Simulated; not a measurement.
**Geometry relaxation, with input and output: C₁₀Cl (part 1 of 2)**

- system: C₁₀Cl (slab, 11 atoms in the cell)
- method: DFT PBE, scalar-relativistic, plane waves, PAW, PAW set soft_1, no spin polarisation

The structure derives from a Materials Project entry. The input holds or restrains some coordinates. Figures and captions count atoms from 1; the log counts them from 0 in places.

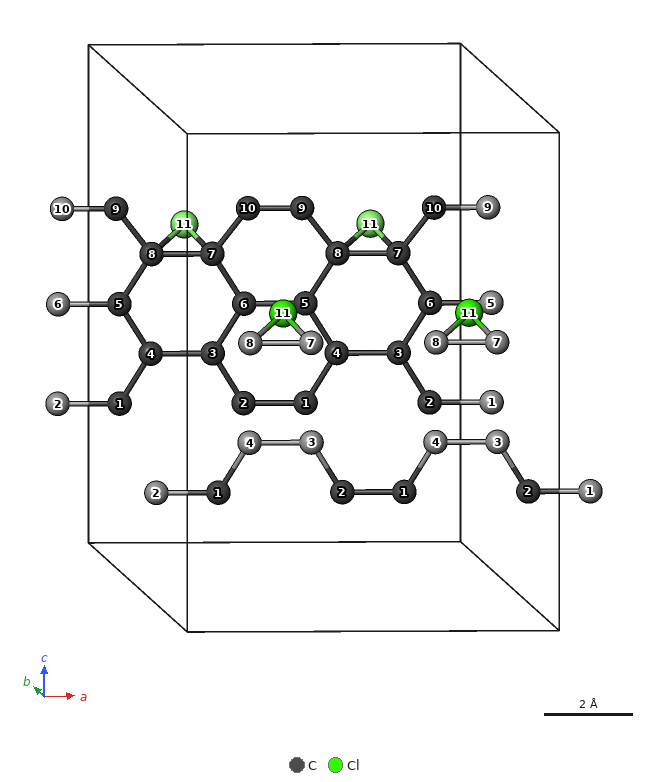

*The starting structure (ball-and-stick view of the 2 × 1 repeat of the cell, with the vacuum cut short, seen slightly off an axis; neighbours outside the cell are drawn fainter; atoms are numbered from 1 in the order of the input).*

Near neighbours in the crystal (not all of them lie inside the picture): C has 2 C at 1.24 to 1.42 Å; C has 3 C at 1.41 to 1.44 Å; C has 3 C at 1.39 to 1.44 Å and 1 Cl at 2.09 to 2.15 Å; Cl has 2 C at 2.09 to 2.15 Å.

**Summary**

| quantity | value |
| --- | --- |
| outcome | converged under the restraints of the input |
| electrons treated | 47 |
| free energy | −3578.3886 eV |
| work function, top face | 7.63 eV |
| work function, bottom face | 6.18 eV |
| Fermi energy | −4.939 eV |
| gap on the k-point mesh | none (metallic) |
| final volume | 745.96 Å³ |
| work function (upper face) | 7.63 eV |
| largest force (length of the vector) at the end, held atoms and coordinates included | 7.176 eV/Å |
| hardware | 2 threads of Intel Xeon @ 2.50GHz (Skylake/Cascade Lake), 32 GiB of memory available, shared host |
| wall time | 3.4 min (CPU time 6.5 min) |
| peak memory | 0.96 GiB |

**Notes**

The cell holds an odd number of electrons but the run has no spin polarisation, so it comes out as a metal.

**Input**
```yaml
crystal:
  lattice:
    - [4.2718357708, 0.0, 0.0]
    - [-2.1359178854, 8.6110540238, 0.0]
    - [0.0, 0.0, 20.2788004813]
  atoms:
    - { symbol: C, position: [0.1564123854, 0.9794914374, 0.1972503257] }
    - { symbol: C, position: [0.823079052, 0.9794914374, 0.1972503257] }
    - { symbol: C, position: [0.646158104, 0.9589828748, 0.2574344554] }
    - { symbol: C, position: [0.3128247708, 0.9589828748, 0.2574344554] }
    - { symbol: C, position: [0.1338042252, 0.9383827949, 0.3175270426] }
    - { symbol: C, position: [0.8045778963, 0.9383825959, 0.3175270455] }
    - { symbol: C, position: [0.6222260098, 0.9176685708, 0.3778997975] }
    - { symbol: C, position: [0.2954418906, 0.9176685766, 0.3778997213] }
    - { symbol: C, position: [0.0947392957, 0.8987953138, 0.4329048587] }
    - { symbol: C, position: [0.8040522437, 0.8987946148, 0.4329053136] }
    - { symbol: Cl, position: [0.5947392957, 1.1487953138, 0.3882648775] }
basis:
  ecutwfc: 420
kpoints:
  mp_grid: { grid: [7, 3, 1] }
hamiltonian:
  xc: pbe
  pseudopotentials: { kind: paw, paw: { folder: soft_1 } }
scf:
  occupations: { method: gaussian, width: 0.1 }
output:
  forces: true
  eigenvalues: true
relax:
  adjacent_minimum: "off"
  f_tol: 0.025
  max_steps: 16
  constraints: [{ sites: [0, 1, 2, 3, 4, 5, 6, 7, 8, 9] }, { sites: [10], fix: xy }]
efield:
  axis: 3
  dipole_correction: true
  ramp_width: 0.04
```

Command:
```bash
dft run input.yaml --threads 2 --pin off --max-ram 6144MiB --backend cpu --events-out ev --progress --plain --runs-dir out
```

**Output**
```
Engine: dft, x86_64-unknown-linux-gnu
Pseudopotentials: kind: paw
Pseudopotential: C, paw, valence charge 4, recommended cutoff 420 eV (normal), [file]
Pseudopotential: Cl, paw, valence charge 7, recommended cutoff 420 eV (normal), [file]
Functional definition: PBE
  parameter kappa = 0.804
  parameter beta = 0.06672455060314922
  exchange = pbe_x(kappa = kappa, mu = beta*pi^2/3)
  correlation = pbe_c(beta = beta)
Crystal: 11 atoms, lattice volume = 745.956 Å³
Basis set: ecut = 420 eV, 14525 PW (Γ), exchange–correlation on 60×120×288 points (8 copies of the dense FFT grid, shifted against one another)
Bands: 35, of which v1, the nominal top of the filled ones, is band 24 counted from 1 (23 counted from 0)
Symmetry: 1 space group operations
Space group: P1 (ITA 1), of the structure as read, at distance tolerance 9.1e-5 Å
k-points: 11 of 21 (time reversal used)
Non-local potential: C, projectors of the file, l = 0: 2, l = 1: 2, l = 2: 1
Non-local potential: Cl, projectors of the file, l = 0: 2, l = 1: 2, l = 2: 1
PAW form: soft (Blöchl's): semilocal exchange-correlation on the pseudo side does not see the compensation charge
PAW one-centre angular grid: C, 110 points (default); XC on 64 Gauss nodes
PAW one-centre angular grid: Cl, 110 points (default); XC on 64 Gauss nodes
Initial density: superposition of atomic densities (neutral atoms: chi_scale 0, normalization atom)
Initial wavefunctions: pseudopotential atomic-orbital guess
Functional: x = pbe(κ = 0.804, μ = 0.2195149727645171), c = pbe(β = 0.06672455060314922)
SCF iter   1: F=—  HF=-3584.181655 eV  |F-HF|=—  |Δ(HF+E_count)|=         —  Δρ=4.88e-2  dr2=2.44e1  ethr=3.10e-3  p=0.000 e·Å  D=1.46e-7 V/Å  ΔV_dip=-0.00 eV  dr2_dipole=1.02e0  V_vac-E_F(+/−)=7.77/7.77 eV  ⟨swp⟩=9.3  Hψ=2320  notcnv=0  defer=4
efield: sawtooth ramp at fractional position 0.7951 (placed from the atoms, in the widest stretch of the axis that holds none; the zero of the levels goes with the place), width 0.0400; the density the first Hamiltonian is built on has a dipole p = 0.000 e·Å; the dipole correction subtracts the counter field D = 1.46e-7 V/Å, which shifts the + side's vacuum level by -0.00 eV against the − side's; the planar-averaged density in the ramp window peaks in size at 2.4e-7 e/Å³
preconditioner: auto → LDOS  [insulator: Δε(μ)=0.470 eV  Ē_g=12.675 eV  σ=0.100 eV  W_gap=0.75  n_scr=62 (ndim 8)  ℏωp=8.9 eV  f_vac=0.754  D(μ)=2.57/eV (n_scr^D=6)  ε∞_Penn≈1.5  β→1.0]
SCF iter   2: F=—  HF=-3595.276482 eV  |F-HF|=—  |Δ(HF+E_count)|=    1.11e1  Δρ=5.49e-2  dr2=8.33e1  ethr=3.10e-3  p=0.866 e·Å  D=2.10e-1 V/Å  ΔV_dip=-4.26 eV  dr2_dipole=9.40e0  V_vac-E_F(+/−)=2.45/6.71 eV  ⟨swp⟩=10.2  Hψ=2118  notcnv=0  defer=52  recentre
SCF iter   3: F=—  HF=-3578.217377 eV  |F-HF|=—  |Δ(HF+E_count)|=    1.71e1  Δρ=1.81e-2  dr2=4.84e0  ethr=3.10e-3  p=0.209 e·Å  D=5.08e-2 V/Å  ΔV_dip=-1.03 eV  dr2_dipole=2.50e-1  V_vac-E_F(+/−)=6.69/7.72 eV  ⟨swp⟩=5.5  Hψ=1651  notcnv=0  defer=64
SCF iter   4: F=—  HF=-3580.277394 eV  |F-HF|=—  |Δ(HF+E_count)|=    2.06e0  Δρ=2.85e-2  dr2=2.04e1  ethr=3.10e-3  p=-0.041 e·Å  D=-9.93e-3 V/Å  ΔV_dip=0.20 eV  dr2_dipole=2.10e0  V_vac-E_F(+/−)=5.23/5.02 eV  ⟨swp⟩=4.6  Hψ=930  notcnv=0  defer=67  recentre
SCF iter   5: F=—  HF=-3577.570862 eV  |F-HF|=—  |Δ(HF+E_count)|=    2.71e0  Δρ=1.24e-2  dr2=3.34e0  ethr=3.10e-3  p=0.114 e·Å  D=2.76e-2 V/Å  ΔV_dip=-0.56 eV  dr2_dipole=3.33e-1  V_vac-E_F(+/−)=5.61/6.17 eV  ⟨swp⟩=4.2  Hψ=966  notcnv=0  defer=66
SCF iter   6: F=—  HF=-3577.371054 eV  |F-HF|=—  |Δ(HF+E_count)|=   2.00e-1  Δρ=4.61e-3  dr2=3.89e-1  ethr=3.10e-3  p=0.125 e·Å  D=3.03e-2 V/Å  ΔV_dip=-0.61 eV  dr2_dipole=3.63e-2  V_vac-E_F(+/−)=5.68/6.29 eV  ⟨swp⟩=2.6  Hψ=596  notcnv=0  defer=61
SCF iter   7: F=—  HF=-3577.320926 eV  |F-HF|=—  |Δ(HF+E_count)|=   5.01e-2  Δρ=1.76e-3  dr2=4.06e-2  ethr=8.28e-4  p=0.136 e·Å  D=3.29e-2 V/Å  ΔV_dip=-0.67 eV  dr2_dipole=2.67e-3  V_vac-E_F(+/−)=5.63/6.30 eV  ⟨swp⟩=2.1  Hψ=398  notcnv=0  defer=64
SCF iter   8: F=—  HF=-3577.319942 eV  |F-HF|=—  |Δ(HF+E_count)|=   9.84e-4  Δρ=9.78e-4  dr2=2.06e-2  ethr=8.64e-5  p=0.136 e·Å  D=3.31e-2 V/Å  ΔV_dip=-0.67 eV  dr2_dipole=1.87e-3  V_vac-E_F(+/−)=5.61/6.28 eV  ⟨swp⟩=3.4  Hψ=712  notcnv=0  defer=62
SCF iter   9: F=—  HF=-3577.318809 eV  |F-HF|=—  |Δ(HF+E_count)|=   1.13e-3  Δρ=3.64e-4  dr2=2.33e-3  ethr=4.39e-5  p=0.131 e·Å  D=3.18e-2 V/Å  ΔV_dip=-0.65 eV  dr2_dipole=2.32e-4  V_vac-E_F(+/−)=5.58/6.23 eV  ⟨swp⟩=1.0  Hψ=323  notcnv=0  defer=62
SCF iter  10: F=—  HF=-3577.318816 eV  |F-HF|=—  |Δ(HF+E_count)|=   6.60e-6  Δρ=2.73e-4  dr2=1.37e-3  ethr=4.95e-6  p=0.130 e·Å  D=3.16e-2 V/Å  ΔV_dip=-0.64 eV  dr2_dipole=1.32e-4  V_vac-E_F(+/−)=5.58/6.22 eV  ⟨swp⟩=1.0  Hψ=326  notcnv=0  defer=62
SCF iter  11: F=—  HF=-3577.318801 eV  |F-HF|=—  |Δ(HF+E_count)|=   1.42e-5  Δρ=1.74e-4  dr2=6.28e-4  ethr=2.91e-6  p=0.129 e·Å  D=3.14e-2 V/Å  ΔV_dip=-0.64 eV  dr2_dipole=6.75e-5  V_vac-E_F(+/−)=5.58/6.22 eV  ⟨swp⟩=1.0  Hψ=323  notcnv=0  defer=62
SCF iter  12: F=—  HF=-3577.318778 eV  |F-HF|=—  |Δ(HF+E_count)|=   2.38e-5  Δρ=8.72e-5  dr2=1.59e-4  ethr=1.34e-6  p=0.129 e·Å  D=3.14e-2 V/Å  ΔV_dip=-0.64 eV  dr2_dipole=1.72e-5  V_vac-E_F(+/−)=5.58/6.22 eV  ⟨swp⟩=1.2  Hψ=325  notcnv=0  defer=62
SCF iter  13: F=-3577.318761 eV  HF=-3577.318765 eV  |F-HF|=4.39e-6  |Δ(HF+E_count)|=   1.27e-5  Δρ=2.66e-5  dr2=1.04e-5  ethr=3.32e-8  p=0.129 e·Å  D=3.13e-2 V/Å  ΔV_dip=-0.64 eV  dr2_dipole=8.25e-7  V_vac-E_F(+/−)=5.58/6.22 eV  ⟨swp⟩=25.4  Hψ=3589  notcnv=0
SCF 1 converged in 13 iterations: F = -3577.318761 eV  dr2 = 1.04e-5
  greatest PAW one-centre occupation: 0.919 electrons in one spin orbital (limit 2), on the Cl atom at site 10 (counted from 0), in its partial waves of l = 0
relax step   1: F+E_penalty+E_count = -3577.31876050 eV  Δ(F+E_penalty+E_count) = +0.000e0 eV  max|allowed force component| = 1.001e0 eV/Å  Δτ_max = 0.0000 Å  (13 SCF iters, dr2 threshold 1.56e-5 eV, accepted)
Initial density: handed on by an earlier stage of this run
Initial wavefunctions: those handed on with the density
iter 1 solved again at ethr=4.79e-4 eV; its pass at ethr=3.10e-3 eV (dr2=2.25e-1 eV) is discarded
SCF iter   1: F=—  HF=-3577.501197 eV  |F-HF|=—  |Δ(HF+E_count)|=         —  Δρ=3.82e-3  dr2=2.70e-1  ethr=4.79e-4  p=0.129 e·Å  D=3.13e-2 V/Å  ΔV_dip=-0.64 eV  dr2_dipole=4.07e-2  V_vac-E_F(+/−)=5.65/6.29 eV  ⟨swp⟩=1.0  Hψ=1513  notcnv=0  defer=65
efield: sawtooth ramp at fractional position 0.7951 (handed on by an earlier solve), width 0.0400; the density the first Hamiltonian is built on has a dipole p = 0.129 e·Å; the dipole correction subtracts the counter field D = 3.13e-2 V/Å, which shifts the + side's vacuum level by -0.64 eV against the − side's; the planar-averaged density in the ramp window peaks in size at 6.2e-7 e/Å³
eigensolver tolerance schedule calibrated: the retry pair's looser diagonalisation under-reported the residual by θ = 0.17 (0.20/decade); ethr = c·dr2/N_el runs at the constant in force after the calibration composes with the one it found (an armed cap, an earlier calibration), c = 2.4e-2
preconditioner: auto → LDOS  [metal: Δε(μ)=0.105 eV  Ē_g=12.313 eV  σ=0.100 eV  W_gap=0.45  n_scr=62 (ndim 8)  ℏωp=9.3 eV  f_vac=0.769  D(μ)=7.45/eV (n_scr^D=22)  β→1.0]
SCF iter   2: F=—  HF=-3577.480789 eV  |F-HF|=—  |Δ(HF+E_count)|=   2.04e-2  Δρ=9.00e-4  dr2=4.36e-3  ethr=1.37e-4  p=0.116 e·Å  D=2.81e-2 V/Å  ΔV_dip=-0.57 eV  dr2_dipole=3.18e-4  V_vac-E_F(+/−)=5.66/6.22 eV  ⟨swp⟩=2.0  Hψ=546  notcnv=0  defer=65
SCF iter   3: F=—  HF=-3577.481699 eV  |F-HF|=—  |Δ(HF+E_count)|=   9.11e-4  Δρ=3.95e-4  dr2=3.52e-3  ethr=2.21e-6  p=0.111 e·Å  D=2.70e-2 V/Å  ΔV_dip=-0.55 eV  dr2_dipole=3.77e-4  V_vac-E_F(+/−)=5.68/6.22 eV  ⟨swp⟩=3.8  Hψ=809  notcnv=0  defer=65
SCF iter   4: F=—  HF=-3577.481519 eV  |F-HF|=—  |Δ(HF+E_count)|=   1.80e-4  Δρ=1.37e-4  dr2=2.78e-4  ethr=1.78e-6  p=0.111 e·Å  D=2.70e-2 V/Å  ΔV_dip=-0.55 eV  dr2_dipole=8.37e-6  V_vac-E_F(+/−)=5.67/6.22 eV  ⟨swp⟩=2.0  Hψ=537  notcnv=0  defer=65
SCF iter   5: F=—  HF=-3577.481514 eV  |F-HF|=—  |Δ(HF+E_count)|=   5.38e-6  Δρ=9.15e-5  dr2=1.40e-4  ethr=1.41e-7  p=0.111 e·Å  D=2.68e-2 V/Å  ΔV_dip=-0.54 eV  dr2_dipole=1.96e-6  V_vac-E_F(+/−)=5.67/6.22 eV  ⟨swp⟩=2.0  Hψ=571  notcnv=0  defer=65
SCF iter   6: F=-3577.481463 eV  HF=-3577.481508 eV  |F-HF|=4.45e-5  |Δ(HF+E_count)|=   5.72e-6  Δρ=6.19e-5  dr2=5.96e-5  ethr=3.17e-8  p=0.110 e·Å  D=2.68e-2 V/Å  ΔV_dip=-0.54 eV  dr2_dipole=3.04e-7  V_vac-E_F(+/−)=5.67/6.22 eV  ⟨swp⟩=15.7  Hψ=2432  notcnv=0
SCF 2 converged in 6 iterations: F = -3577.481463 eV  dr2 = 5.96e-5
relax step   2: F+E_penalty+E_count = -3577.48146337 eV  Δ(F+E_penalty+E_count) = -1.627e-1 eV  max|allowed force component| = 6.885e-1 eV/Å  Δτ_max = 0.1950 Å  (6 SCF iters, dr2 threshold 6.26e-5 eV, accepted)
[... from here on the SCF iterations and repeated set-up lines of each step are left out, up to the last step ...]
SCF 3 converged in 8 iterations: F = -3577.595894 eV  dr2 = 5.56e-6
relax step   3: F+E_penalty+E_count = -3577.59589400 eV  Δ(F+E_penalty+E_count) = -1.144e-1 eV  max|allowed force component| = 5.117e-1 eV/Å  Δτ_max = 0.1950 Å  (8 SCF iters, dr2 threshold 2.96e-5 eV, accepted)
SCF 4 converged in 7 iterations: F = -3577.689560 eV  dr2 = 7.79e-5
relax step   4: F+E_penalty+E_count = -3577.68956029 eV  Δ(F+E_penalty+E_count) = -9.367e-2 eV  max|allowed force component| = 4.681e-1 eV/Å  Δτ_max = 0.1950 Å  (7 SCF iters, dr2 threshold 1.00e-4 eV, accepted)
SCF 5 converged in 10 iterations: F = -3577.783698 eV  dr2 = 6.52e-6
relax step   5: F+E_penalty+E_count = -3577.78369814 eV  Δ(F+E_penalty+E_count) = -9.414e-2 eV  max|allowed force component| = 4.761e-1 eV/Å  Δτ_max = 0.2000 Å  (10 SCF iters, dr2 threshold 1.00e-4 eV, accepted)
SCF 6 converged in 10 iterations: F = -3577.877613 eV  dr2 = 1.31e-5
relax step   6: F+E_penalty+E_count = -3577.87761314 eV  Δ(F+E_penalty+E_count) = -9.392e-2 eV  max|allowed force component| = 4.855e-1 eV/Å  Δτ_max = 0.1950 Å  (10 SCF iters, dr2 threshold 1.00e-4 eV, accepted)
SCF 7 converged in 10 iterations: F = -3577.984174 eV  dr2 = 5.42e-6
relax step   7: F+E_penalty+E_count = -3577.98417402 eV  Δ(F+E_penalty+E_count) = -1.066e-1 eV  max|allowed force component| = 6.554e-1 eV/Å  Δτ_max = 0.1950 Å  (10 SCF iters, dr2 threshold 1.00e-4 eV, accepted)
SCF 8 converged in 7 iterations: F = -3578.122421 eV  dr2 = 8.73e-5
relax step   8: F+E_penalty+E_count = -3578.12242148 eV  Δ(F+E_penalty+E_count) = -1.382e-1 eV  max|allowed force component| = 7.043e-1 eV/Å  Δτ_max = 0.1950 Å  (7 SCF iters, dr2 threshold 1.00e-4 eV, accepted)
SCF 9 converged in 7 iterations: F = -3578.245303 eV  dr2 = 6.50e-5
relax step   9: F+E_penalty+E_count = -3578.24530327 eV  Δ(F+E_penalty+E_count) = -1.229e-1 eV  max|allowed force component| = 5.513e-1 eV/Å  Δτ_max = 0.1950 Å  (7 SCF iters, dr2 threshold 1.00e-4 eV, accepted)
SCF 10 converged in 5 iterations: F = -3578.334684 eV  dr2 = 5.00e-5
relax step  10: F+E_penalty+E_count = -3578.33468364 eV  Δ(F+E_penalty+E_count) = -8.938e-2 eV  max|allowed force component| = 3.567e-1 eV/Å  Δτ_max = 0.1950 Å  (5 SCF iters, dr2 threshold 1.00e-4 eV, accepted)
SCF 11 converged in 6 iterations: F = -3578.382380 eV  dr2 = 2.09e-5
relax step  11: F+E_penalty+E_count = -3578.38237990 eV  Δ(F+E_penalty+E_count) = -4.770e-2 eV  max|allowed force component| = 1.198e-1 eV/Å  Δτ_max = 0.2000 Å  (6 SCF iters, dr2 threshold 5.32e-5 eV, accepted)
SCF 12 converged in 8 iterations: F = -3578.388621 eV  dr2 = 5.66e-7
relax step  12: F+E_penalty+E_count = -3578.38862150 eV  Δ(F+E_penalty+E_count) = -6.242e-3 eV  max|allowed force component| = 1.154e-2 eV/Å  Δτ_max = 0.1174 Å  (8 SCF iters, dr2 threshold 1.62e-6 eV, accepted)
iter 1 solved again at ethr=1.23e-9 eV; its pass at ethr=3.10e-3 eV (dr2=5.78e-7 eV) is discarded
SCF iter   1: F=—  HF=-3578.388603 eV  |F-HF|=—  |Δ(HF+E_count)|=         —  Δρ=5.69e-6  dr2=5.77e-7  ethr=1.23e-9  p=-0.295 e·Å  D=-7.16e-2 V/Å  ΔV_dip=1.45 eV  dr2_dipole=4.90e-9  V_vac-E_F(+/−)=7.63/6.18 eV  ⟨swp⟩=1.0  Hψ=1034  notcnv=0
efield: sawtooth ramp at fractional position 0.7951 (handed on by an earlier solve), width 0.0400; the density the first Hamiltonian is built on has a dipole p = -0.295 e·Å; the dipole correction subtracts the counter field D = -7.16e-2 V/Å, which shifts the + side's vacuum level by +1.45 eV against the − side's; the planar-averaged density in the ramp window peaks in size at 4.7e-7 e/Å³
preconditioner: auto → LDOS  [metal: Δε(μ)=0.069 eV  Ē_g=12.007 eV  σ=0.100 eV  W_gap=0.34  n_scr=62 (ndim 8)  ℏωp=9.3 eV  f_vac=0.754  D(μ)=8.97/eV (n_scr^D=28)  β→1.0]
SCF iter   2: F=—  HF=-3578.388622 eV  |F-HF|=—  |Δ(HF+E_count)|=   1.87e-5  Δρ=4.10e-6  dr2=2.28e-7  ethr=1.23e-9  p=-0.295 e·Å  D=-7.16e-2 V/Å  ΔV_dip=1.45 eV  dr2_dipole=1.24e-9  V_vac-E_F(+/−)=7.63/6.18 eV  ⟨swp⟩=2.3  Hψ=426  notcnv=0
SCF iter   3: F=—  HF=-3578.388622 eV  |F-HF|=—  |Δ(HF+E_count)|=   9.53e-8  Δρ=2.82e-6  dr2=1.39e-7  ethr=2.13e-10  p=-0.295 e·Å  D=-7.16e-2 V/Å  ΔV_dip=1.45 eV  dr2_dipole=1.86e-9  V_vac-E_F(+/−)=7.63/6.18 eV  ⟨swp⟩=10.4  Hψ=1757  notcnv=0
SCF iter   4: F=-3578.388622 eV  HF=-3578.388622 eV  |F-HF|=7.17e-9  |Δ(HF+E_count)|=   7.77e-8  Δρ=1.10e-6  dr2=1.97e-8  ethr=2.13e-10  p=-0.295 e·Å  D=-7.16e-2 V/Å  ΔV_dip=1.45 eV  dr2_dipole=4.79e-10  V_vac-E_F(+/−)=7.63/6.18 eV  ⟨swp⟩=7.8  Hψ=1500  notcnv=0
SCF 13 converged in 4 iterations: F = -3578.388622 eV  dr2 = 1.97e-8
relax step  13: F+E_penalty+E_count = -3578.38862188 eV  Δ(F+E_penalty+E_count) = -3.811e-7 eV  max|allowed force component| = 1.153e-2 eV/Å  Δτ_max = 0.0000 Å  (4 SCF iters, accepted)
```

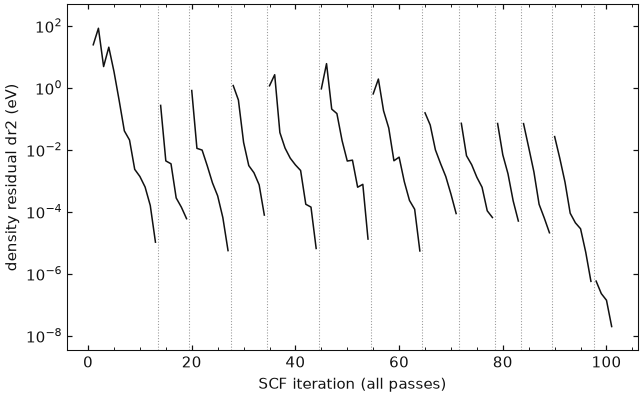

*Convergence of the self-consistent field: density residual dr2 against the SCF iteration. The dotted lines part the SCF passes of the relaxation: geometry steps, rejected trials and re-solves on a re-selected basis.*

The 13 passes take 4 to 13 iterations each, 101 in all.

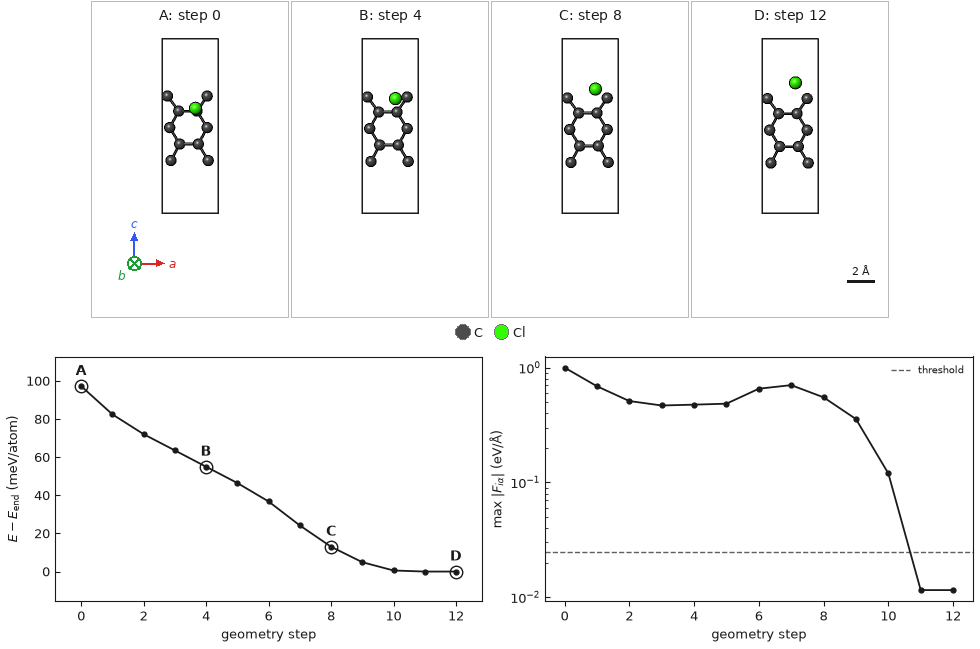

*Frames of the restrained relaxation (ball-and-stick view of the cell of the calculation, with the vacuum cut short, along the b axis) above the curves, on which the letters mark them (the first geometry is step 0 here and step 1 in the log).*
